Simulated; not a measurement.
## A series of single points on LiNbO2

System: LiNbO2 (Cmcm, 8 atoms in the cell).
Method: DFT PBE, scalar-relativistic, plane waves, PAW, PAW set soft_1, no spin polarisation.

The 6 runs differ only in the geometry, by a shift of atoms along one path in a fixed cell. The shift s is measured from run 4: Nb4 moves along the Cartesian direction (0.00, 1.00, 0.00), and Nb3, O5, O6, O7 and O8 with it in fixed proportion. The structure derives from an entry of the Crystallography Open Database.

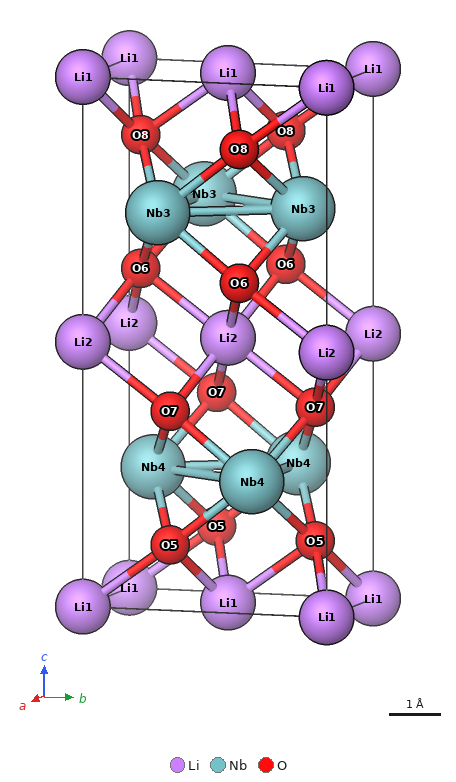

Figure 1. The structure of run 4 (ball-and-stick view of the cell 2 times as large as that of the calculation, set on its symmetry axes, seen slightly off an axis; atoms are numbered from 1 in the order of the input). An atom can appear more than once, as a periodic image.

### Input of run 4
```yaml
crystal:
  lattice:
    - [2.9202095567, 0.0, 0.0]
    - [-1.4601047784, 2.5289756605, 0.0]
    - [0.0, 0.0, 10.5300815277]
  atoms:
    - { symbol: Li, position: [0.0, 0.0, 0.0] }
    - { symbol: Li, position: [0.0, 0.0, 0.5] }
    - { symbol: Nb, position: [0.3069787895, 0.6139575789, 0.75] }
    - { symbol: Nb, position: [0.6930212105, 0.3860424211, 0.25] }
    - { symbol: O, position: [0.3579551303, 0.7159102605, 0.1237808033] }
    - { symbol: O, position: [0.6420448697, 0.2840897395, 0.6237808033] }
    - { symbol: O, position: [0.3579551303, 0.7159102605, 0.3762191967] }
    - { symbol: O, position: [0.6420448697, 0.2840897395, 0.8762191967] }
basis:
  ecutwfc: 520.0
kpoints:
  mp_grid: { grid: [12, 12, 4] }
hamiltonian:
  xc: pbe
  pseudopotentials: { kind: paw, paw: { folder: soft_1 } }
scf:
  occupations: { method: gaussian, width: 0.05 }
output:
  forces: true
  stress: true
  eigenvalues: true
```

Command:
```bash
dft run input.yaml --threads 2 --pin off --max-ram 4096MiB --backend cpu --events-out ev --progress --plain --runs-dir out
```

Run 5 differs from it as follows:
```diff
-    - { symbol: Nb, position: [0.3069787895, 0.6139575789, 0.75] }
-    - { symbol: Nb, position: [0.6930212105, 0.3860424211, 0.25] }
-    - { symbol: O, position: [0.3579551303, 0.7159102605, 0.1237808033] }
-    - { symbol: O, position: [0.6420448697, 0.2840897395, 0.6237808033] }
-    - { symbol: O, position: [0.3579551303, 0.7159102605, 0.3762191967] }
-    - { symbol: O, position: [0.6420448697, 0.2840897395, 0.8762191967] }
+    - { symbol: Nb, position: [0.2806044747, 0.5612089495, 0.75] }
+    - { symbol: Nb, position: [0.7193955253, 0.4387910505, 0.25] }
+    - { symbol: O, position: [0.3825953982, 0.7651907963, 0.1237808033] }
+    - { symbol: O, position: [0.6174046018, 0.2348092037, 0.6237808033] }
+    - { symbol: O, position: [0.3825953982, 0.7651907963, 0.3762191967] }
+    - { symbol: O, position: [0.6174046018, 0.2348092037, 0.8762191967] }
```

### Results, with one run withheld

```tsv
run	shift s of Nb4 (Å)	free energy per atom, from the lowest run given (meV)	pressure (GPa)	gap on the mesh (eV)	force along the path (eV/Å)
1	−0.5333	36.66	2.80	1.51	1.779
2	−0.4000	13.18	1.19	1.57	1.073
3	−0.2666	0.11	0.29	1.61	0.510
4	0.0000	0.00	0.25	1.61	−0.488
5	0.1334	?	?	?	?
6	0.2667	30.27	1.85	1.47	−1.249
```

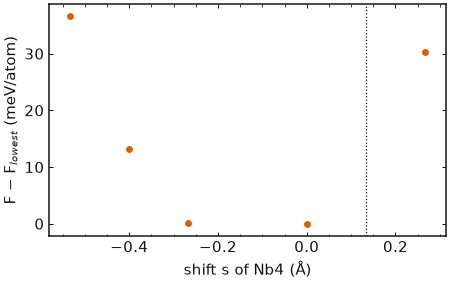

Figure 2. Free energy per atom of the runs given; the dotted line marks run 5.

What should run 5 give?

A cubic polynomial in the coordinate, fitted to the 5 runs given, misses them by at most 0.13 meV per atom. With x = s + 0.1866, it reads F = −3.552 − 24.31 x + 244.19 x² − 57.362 x³ (meV per atom). At run 5 it gives 11.79 meV per atom, and the run itself gives 11.92. The slope of the fit gives a force −dF/ds of −0.915 eV/Å along the path (summed over the atoms that move), and the printed forces give −0.928 eV/Å. The fit has its minimum at s = −0.1359 Å. The gap on the mesh lies between 1.47 eV (run 6) and 1.61 eV (run 3); run 5 has 1.56 eV. These are gaps of this functional on this mesh, which can miss the band edges; they aren't the measured gap.

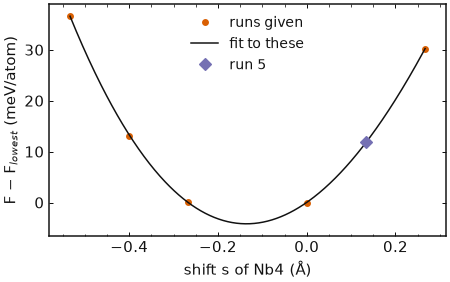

Figure 3. The fit and the withheld run.

### Output, shortened to warnings, some set-up lines, iterations and results (run 5)
```
Basis set: ecut = 520 eV, 2163 PW (Γ), exchange–correlation on 48×48×160 points (8 copies of the dense FFT grid, shifted against one another)
Symmetry: 8 space group operations
k-points: 129 of 576
Initial density: superposition of atomic densities (chi_scale 0.1, normalization cell, long waves kept (reshape's long-wave potential 0.14 eV rms))
[...]
SCF iter   1: F=—  HF=-11792.855911 eV  |F-HF|=—  |Δ(HF+E_count)|=         —  Δρ=5.39e-2  dr2=1.73e0  ethr=3.10e-3  ⟨swp⟩=6.7  Hψ=20778  notcnv=0
SCF iter   2: F=—  HF=-11792.863948 eV  |F-HF|=—  |Δ(HF+E_count)|=   8.04e-3  Δρ=3.04e-2  dr2=6.13e-1  ethr=3.08e-3  ⟨swp⟩=2.0  Hψ=6339  notcnv=0  defer=327
SCF iter   3: F=—  HF=-11792.890852 eV  |F-HF|=—  |Δ(HF+E_count)|=   2.69e-2  Δρ=4.48e-3  dr2=1.27e-2  ethr=1.09e-3  ⟨swp⟩=2.0  Hψ=6607  notcnv=0  defer=345
SCF iter   4: F=—  HF=-11792.895560 eV  |F-HF|=—  |Δ(HF+E_count)|=   4.71e-3  Δρ=1.35e-3  dr2=1.76e-3  ethr=2.27e-5  ⟨swp⟩=2.7  Hψ=8671  notcnv=0  defer=345
SCF iter   5: F=—  HF=-11792.896407 eV  |F-HF|=—  |Δ(HF+E_count)|=   8.46e-4  Δρ=3.50e-4  dr2=1.31e-4  ethr=3.14e-6  ⟨swp⟩=2.0  Hψ=5879  notcnv=0  defer=345
SCF iter   6: F=—  HF=-11792.896453 eV  |F-HF|=—  |Δ(HF+E_count)|=   4.64e-5  Δρ=6.88e-5  dr2=3.88e-6  ethr=2.33e-7  ⟨swp⟩=2.0  Hψ=5886  notcnv=0  defer=345
SCF iter   7: F=—  HF=-11792.896422 eV  |F-HF|=—  |Δ(HF+E_count)|=   3.06e-5  Δρ=1.31e-5  dr2=1.19e-7  ethr=6.93e-9  ⟨swp⟩=2.0  Hψ=6445  notcnv=0  defer=345
SCF iter   8: F=-11792.896422 eV  HF=-11792.896422 eV  |F-HF|=3.27e-9  |Δ(HF+E_count)|=   1.21e-7  Δρ=3.13e-6  dr2=6.89e-9  ethr=1.79e-10  ⟨swp⟩=8.8  Hψ=17632  notcnv=0
SCF 1 converged in 8 iterations: F = -11792.896422 eV  dr2 = 6.89e-9
SCF converged after 8 iterations
Free energy (F): -11792.896422 eV
Harris-Foulkes:  -11792.896422 eV  (|F-HF|=3.27e-9)
Internal energy: -11792.896422 eV  (E = F + TS)
E sigma→0 (E₀):  -11792.896422 eV
Fermi energy:    14.004268 eV
--- Per-component energies (eV) ---
  E_band       = -343.820532
  E_kinetic    = 1460.096330
  E_local      = -3212.009020  (includes V_loc(G=0)·N_el)
  E_nonlocal   = 356.010520
  E_hartree    = 1144.516471
  E_xc         = -640.123326
  E_vxc        = -795.822087  (∫ρ·V_xc dr)
  E_paw        = -6861.735813  (= ΣΔE_a)
  E_vpaw       = -441.130369  (= ΣTr[D̂ρ^β])
  E_aug_tail   = 0.000997  (compensation charges beyond the density's cutoff)
  E_ewald      = -4039.652582
  E_smearing   = -0.000000  (= −TS)
  E_closure    = 0.000000  (closes the sum)
  Σ components = -11792.896422   (vs F -11792.896422, Δ=0.00e0)
--- Forces (eV/Å), atoms counted from 1 ---
  atom   1  Li     0.00000000     0.00000000     0.00000000
  atom   2  Li    -0.00000000     0.00000000    -0.00000000
  atom   3  Nb    -0.00000000     0.39446825     0.00000000
  atom   4  Nb     0.00000000    -0.39446825     0.00000000
  atom   5  O      0.00000000    -0.03712949     0.13744809
  atom   6  O     -0.00000000     0.03712949     0.13744809
  atom   7  O      0.00000000    -0.03712949    -0.13744809
  atom   8  O     -0.00000000     0.03712949    -0.13744809
  max |Σ_I F_I| component: 1.11e-16 eV/Å
--- Stress (GPa, compression-positive) ---
       -1.225291      -0.000000       0.000000
       -0.000000       2.025971       0.000000
        0.000000       0.000000       1.936405
  P = ⅓ Tr σ = 0.9124 GPa (9.124 kbar)
```

Cost: 6 timed runs behind this (PBE single point; inputs of 8 atoms) took 24 to 25 s of wall time each (median 24 s), on 2 threads of Arm Neoverse N1. The hosts were shared with other jobs. The program was a development build.
